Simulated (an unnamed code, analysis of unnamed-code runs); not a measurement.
# V_S in MgS (Fm-3m), charge +1, part 2 of 2

How does the lattice of MgS (Fm-3m) respond to V_S at charge +1, and which states lie at the filling edge? The model is a cell of 54 host atoms with 1 S taken out.

unnamed code; plane-wave PAW DFT, PBE; relaxation and single points of a defect supercell at fixed charge in a uniform background.

So far: Set-up; Relaxing the atoms, PBE.

### 3. Single point on the relaxed structure

Level of this step: plane-wave PAW DFT, PBE; single point of a charged defect supercell on the structure relaxed with PBE (unnamed code).

Defect states can disperse in a cell of this size, so the energy is taken again at a 2×2×2 shifted mesh, on the relaxed structure. This run also reports how far each state near the gap is spread, and the spin density at the nuclei.

The sampling is now a 2×2×2 shifted mesh.

The input, qp1_M1.point/input.yaml:

```yaml
crystal:
  checkpoint: "../qp1_M1.relax_smeared.run"
  host: checkpoint
total_charge: 1
basis:
  ecutwfc: 420
  xc_grid: 2
hamiltonian:
  xc: pbe
kpoints:
  mp_grid: { grid: [2, 2, 2], shift: [0.5, 0.5, 0.5] }
magnetization:
  spin_polarized: true
  initial_magnetization: 1
  spin_locking: { lock_magnetization: hard }
scf:
  occupations: { method: fermi_dirac, width: 0.01 }
  max_iter: 100
output:
  forces: true
  eigenvalues: true
  charged_corrections:
    epsilon: 5.53
    static_epsilon: 14.81
    defect_position: [0.5, 0.5, 0.5]
  eigenstates: { localisation: true }
  populations: true
  efg: {}
  band_densities: [{ bands: [v1, v1] }, { bands: [c1, c1] }]
  write_density: true
  write_potential: true
  volumetric_format: npy
checkpoint:
  read: "../qp1_M1.relax_smeared.run"
  write: "../qp1_M1.point.run"
  compress: false
  write_wavefunctions: false
  write_every: 100000
```

Command:

```
$ dft run input.yaml --threads 4 --pin off --max-ram 7536MiB --backend cpu --events-out ev --progress --plain --runs-dir out
```

Numbers of over 12 decimals in the logs are rounded to 6 here.

The log of the run:

```text
[...]
crystal.checkpoint: the structure is that of <dir>, a `relax` run, at its step 4: its result, under pbe at a charge of 1 e; 53 atoms read, 0 with a starting moment; crystal.structure_sha256 for this input is
[...]
Crystal: 53 atoms, lattice volume = 965.478 Å³
Basis set: ecut = 420 eV, 18883 PW (Γ), exchange–correlation on 150×150×150 points (8 copies of the dense FFT grid, shifted against one another)
Bands: 266, of which v1, the nominal top of the filled ones, is band 213 counted from 1 (212 counted from 0)
Symmetry: 1 space group operations
[...]
k-points: 4 of 8 (time reversal used)
[...]
Starting moments: Σ|m| = 1 μB on 53 of 53 sites; this step starts from the density that it was given
[...]
SCF iter   7: F=-75477.975082 eV  HF=-75477.975082 eV  |F-HF|=6.84e-9  |Δ(HF+E_count)|=   6.26e-9  Δρ=4.88e-7 (↑4.88e-7 ↓4.51e-7)  dr2=1.33e-8  dr2_m=3.58e-11  M=1.000 μB ∫|m|=1.029 μB  ethr=2.35e-11  ⟨swp⟩=16.8  Hψ=16769  notcnv=0
SCF 1 converged in 7 iterations: F = -75477.975082 eV  dr2 = 1.33e-8
[...]
SCF converged after 7 iterations
Stability checked in part: among states of this total moment the steps that led to this state did not find it unstable. No probe was made; neither looks for a lower state of another moment (fixed_total_moment; see scf.lower_state_search)
Magnetization: 1.0000 μB (213.0000 up, 212.0000 down)
Absolute magnetization: 1.0285 μB (∫|ρ↑−ρ↓|, with the PAW one-centre terms)
[...]
Per-site moments (μB) at R_I (Å): [(-4.230546686124966e-5, 1.068384), (0.000263557, 1.077193), (0.00173231, 1.076688), [... 50 left out ...]
Free energy (F): -75477.975082 eV
[...]
Internal energy: -75477.975082 eV  (E = F + TS)
E sigma→0 (E₀):  -75477.975082 eV
Fermi energy:    8.006630 (↑ 8.426605, ↓ 7.113017) eV
[...]
--- Forces (eV/Å), atoms counted from 1 ---
  atom   1  Mg     0.00097478     0.00079356    -0.00047442
  atom   2  S     -0.00259476    -0.00383392    -0.00086623
  [... 25 atoms left out ...]
  atom  28  Mg    -0.00160678    -0.00319748     0.04969571
  atom  29  S      0.01361634     0.02061157     0.00508608
  [... 2 atoms left out ...]
  atom  32  Mg    -0.00391065     0.05125206    -0.00200045
  [... 1 atom left out ...]
  atom  34  Mg    -0.04965892     0.00055319    -0.00089748
  [... 4 atoms left out ...]
  atom  39  S     -0.01815565     0.01156147     0.00249245
  [... 3 atoms left out ...]
  atom  43  S     -0.01527240    -0.00004097     0.02051440
  atom  44  Mg     0.05193719    -0.00128424    -0.00391265
  atom  45  S      0.00366109     0.01401920     0.01809098
  atom  46  Mg     0.00112917    -0.05247284    -0.00322563
  [... 3 atoms left out ...]
  atom  50  Mg     0.00167669     0.00146103    -0.05280308
  [... 3 atoms left out ...]
  max |Σ_I F_I| component: 1.75e-6 eV/Å
--- PAW observables at the nuclei: V_zz in 10²¹ V/m², potentials from the cell's mean, atoms counted from 1 ---
  [... 54 lines on atoms farther from the defect left out ...]
  atom  28  Mg V_zz =    +0.838690   η = 0.0137   by run symmetry: allowed
            electrostatic potential = -1100.516332 V   contact ρ = 7796.926614 e/Å³   contact ρ_s (e/Å³): all electrons +0.215881, valence +0.211446
  atom  29  S  V_zz =    +1.414282   η = 0.5056   by run symmetry: allowed
[...]
atom  32  Mg V_zz =    +0.841116   η = 0.0169   by run symmetry: allowed
[...]
atom  34  Mg V_zz =    +0.844852   η = 0.0509   by run symmetry: allowed
[...]
atom  39  S  V_zz =    +1.333854   η = 0.5961   by run symmetry: allowed
[...]
atom  43  S  V_zz =    +1.332233   η = 0.5902   by run symmetry: allowed
[...]
atom  44  Mg V_zz =    +0.840294   η = 0.0403   by run symmetry: allowed
[...]
atom  45  S  V_zz =    +1.406756   η = 0.5075   by run symmetry: allowed
[...]
atom  46  Mg V_zz =    +0.842063   η = 0.0145   by run symmetry: allowed
[...]
atom  50  Mg V_zz =    +0.842216   η = 0.0151   by run symmetry: allowed
[...]
--- Charged-cell corrections in eV (Makov–Payne, q = +1.000 e, ε = 5.530 of the electrons, 14.810 with the ions) ---
[...]
E_corr1          = +0.380472  (monopole, q²α_M/2εL)
  F Makov-Payne    = n/a  (the rows are of the electrons' constant alone; dft place-levels tells what screens the charge)
[...]
--- Band table (eV; the first three rows and the last of 8) ---
[...]
[... further k-points left out ...]
--- Löwdin populations: 53 sites ---
  site symbol       q [e]    m [muB]
     0     Mg      8.5452     0.0007
     1      S      7.2875     0.0003
  [... 25 atoms left out ...]
    27     Mg      8.6122     0.0656
    28      S      7.2816     0.0120
  [... 2 atoms left out ...]
    31     Mg      8.6119     0.0652
  [... 1 atom left out ...]
    33     Mg      8.6118     0.0652
  [... 4 atoms left out ...]
    38      S      7.2818     0.0128
  [... 3 atoms left out ...]
    42      S      7.2817     0.0128
    43     Mg      8.6119     0.0652
    44      S      7.2817     0.0120
    45     Mg      8.6118     0.0652
  [... 3 atoms left out ...]
    49     Mg      8.6116     0.0650
  [... 3 atoms left out ...]
  spilling = 0.009887 (of n_electrons = 425.000000)
--- Band densities, each state counted as filled ---
  window                                       electrons  max residual (eV)  cut levels
  bands: [v1, v1]                    1.000000 + 1.000000             7.2e-5           0
  bands: [c1, c1]                    1.000000 + 1.000000             2.4e-4           0
```

The job ended after 2.1 min (4 threads of Intel Xeon Platinum 8488C (Sapphire Rapids), shared host; peak memory 4.9 GiB).

Under PBE at a 2×2×2 shifted mesh the largest force component on this structure is 0.05 eV/Å.

From eigenstates.tsv, first k-point; energies on the run's zero. The participation number counts the atoms that a state is spread over, of 53; bands count from 0.

```tsv
spin	band	energy (eV)	occupation	participation	largest share on	share
down	206	5.548	1.00	22.9	S20	0.09
down	207	5.576	1.00	28.6	S16	0.05
down	208	5.669	1.00	29.8	S2	0.05
down	209	5.669	1.00	29.8	S2	0.05
down	210	5.911	1.00	29.7	S35	0.05
down	211	5.912	1.00	29.7	S51	0.05
down	212	8.308	0.00	16.1	Mg28	0.10
down	213	9.668	0.00	37.7	Mg1	0.06
down	214	9.682	0.00	36.3	Mg42	0.06
down	215	9.682	0.00	36.3	Mg38	0.06
down	216	9.909	0.00	38.5	Mg27	0.05
up	207	5.570	1.00	28.7	S16	0.05
up	208	5.663	1.00	30.0	S2	0.05
up	209	5.663	1.00	30.0	S2	0.05
up	210	5.906	1.00	29.4	S35	0.05
up	211	5.906	1.00	29.4	S51	0.05
up	212	7.391	1.00	14.0	Mg28	0.10
up	213	9.577	0.00	34.2	Mg1	0.05
up	214	9.668	0.00	37.0	Mg42	0.06
up	215	9.668	0.00	37.0	Mg38	0.06
up	216	9.838	0.00	35.3	Mg27	0.06
up	217	9.997	0.00	36.3	Mg15	0.07
```

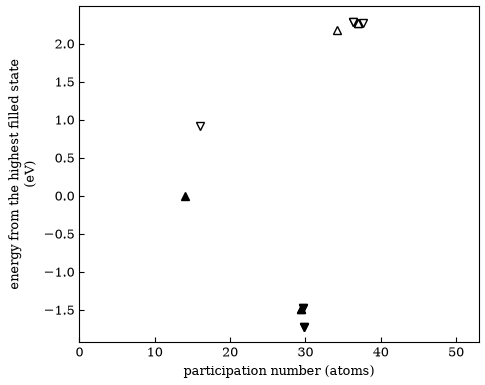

States next to the filling edge at the first k-point: energy against spread. Filled marks are occupied, open marks empty; triangles up and down are the spins.

Under PBE at the first k-point of a 2×2×2 shifted mesh, the highest filled state is spin up, spread over 14 of 53 atoms, and the lowest empty one, 0.92 eV above it, is spin down, spread over 16 of 53 atoms.

Valence electrons by atom (Löwdin), nearest atoms first, with the excess over far atoms of the same element, which can also hold differences between inequivalent host sites (the log counts sites from 0):

```tsv
atom	distance from the centre (Å)	electrons	excess
Mg46	2.73	8.612	0.058
Mg44	2.73	8.612	0.058
Mg50	2.73	8.612	0.058
Mg28	2.73	8.612	0.059
Mg34	2.74	8.612	0.058
Mg32	2.74	8.612	0.058
S45	3.65	7.282	-0.011
S43	3.65	7.282	-0.011
```

The atoms' spheres hold 0.24 of the 1 μB, none over 0.02 μB.

Isotropic hyperfine couplings from the contact spin densities (Fermi contact term with core polarisation, no dipolar part), the largest:

```tsv
atom	isotope	distance from the centre (Å)	contact spin density (e/Å³)	A (MHz)
Mg28	25Mg	2.73	0.216	-8.8
Mg44	25Mg	2.73	0.214	-8.7
Mg34	25Mg	2.74	0.213	-8.7
Mg32	25Mg	2.74	0.213	-8.7
Mg46	25Mg	2.73	0.213	-8.6
Mg50	25Mg	2.73	0.212	-8.6
S22	33S	3.65	0.141	7.2
S29	33S	3.65	0.140	7.1
S10	33S	3.66	0.140	7.1
S45	33S	3.65	0.140	7.1
```

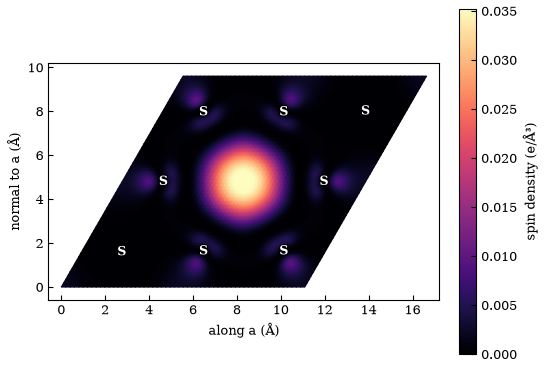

Spin density in the ac plane at fractional y = 0.500, through the centre, with atoms of S within 0.45 Å of it.

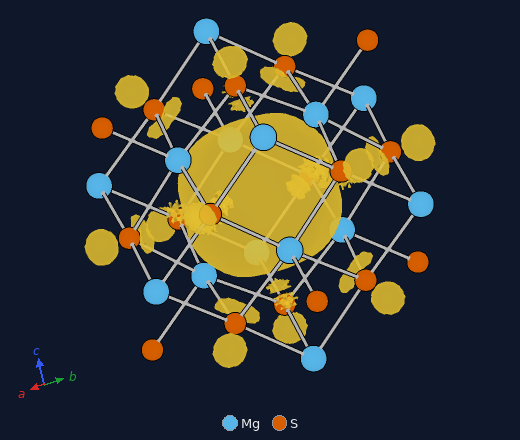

Surface of spin density = 0.0044 e/Å³, which holds about 70 % of the integral of its size. Atoms within 5.5 Å of the centre are drawn.

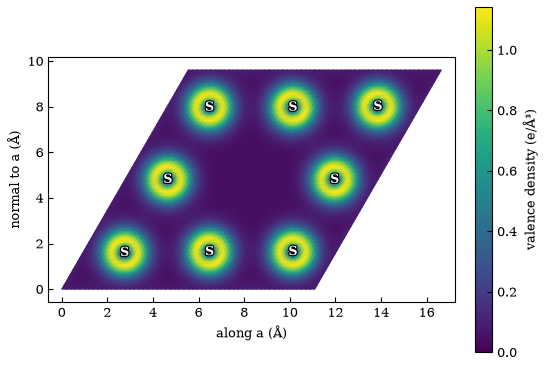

Valence density in the ac plane at fractional y = 0.500, through the centre, with atoms of S within 0.45 Å of it. It is the smooth field of the valence electrons, not physical close to the nuclei.

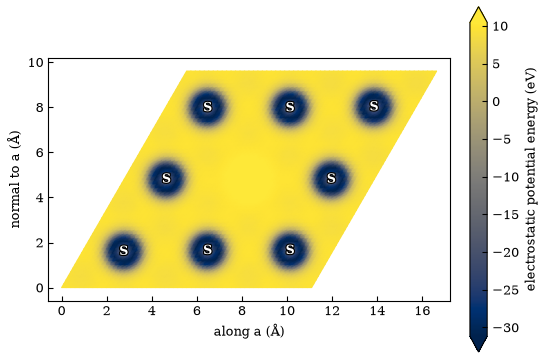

Electrostatic potential energy in the ac plane at fractional y = 0.500, through the centre, with atoms of S within 0.45 Å of it. With pseudopotentials it is smooth inside the atoms' cores, unlike the true potential.

From the caveats of place-levels on the PBE run of this state at a 2×2×2 shifted mesh, each cut to its opening words:

- charge +1 (1 μB): its alignment with the host at atomic sites is doubtful: the cell is too small to show whether the defect's potential has decayed: take a larger one

### 4. Outcome

```
charge                                                                 : +1
total moment                                                           : 1.00 μB, locked in the input
energy gained in the first finished relaxation of this state as set up : 0.70 eV, from the randomly displaced start
largest displacement from the ideal sites                              : 0.12 Å
atoms nearest to the centre                                            : Mg 2.73, Mg 2.73, Mg 2.73, Mg 2.73, Mg 2.74, Mg 2.74 Å
highest filled state at the first k-point                              : spin up, spread over 14 of 53 atoms
lowest empty state at the first k-point                                : 0.92 eV above it, spin down, spread over 16 of 53 atoms
largest contact hyperfine coupling                                     : -8.8 MHz (25Mg, Mg28)
```

At charge +1 the cell relaxes by 0.70 eV from its start (a figure that depends in part on that start) in its first finished relaxation; after the last one (PBE) atoms stand up to 0.12 Å from the ideal sites; at the first k-point the highest filled state is spread over 14 of 53 atoms and the lowest empty one lies 0.92 eV above it. place-levels (PBE) holds charge +1 at 1 μB. The energy fell by 0.695 eV from the randomly displaced start; against the sites as typed, Mg50 ends farthest off, by 0.12 Å, once the mean shift is taken out. Against a neutral run at the same places, place-levels reads the difference in charge as narrow (1.06 Å where it is widest against the cell, wide from 1.57 Å); the carrier so read can be that of either run. What this leaves open: PBE makes the gap too small and tends to spread out bound carriers.

[Logs are printed without paths, hosts, clocks, repeated set-up lines and the standing remarks that a program may print on its own settings, such as how far it seeks lower states.]

[Hosts, paths, dates, database ids (printed as entryN), source tags and the programs' standing remarks are cut or masked in the printed files.]

[A defect's name tells the site on which it was built; relaxed atoms can leave that site.]

[For some hosts the program warned that the k-mesh of the response run may be too coarse for force constants and the static dielectric constant; such warnings are not shown here.]
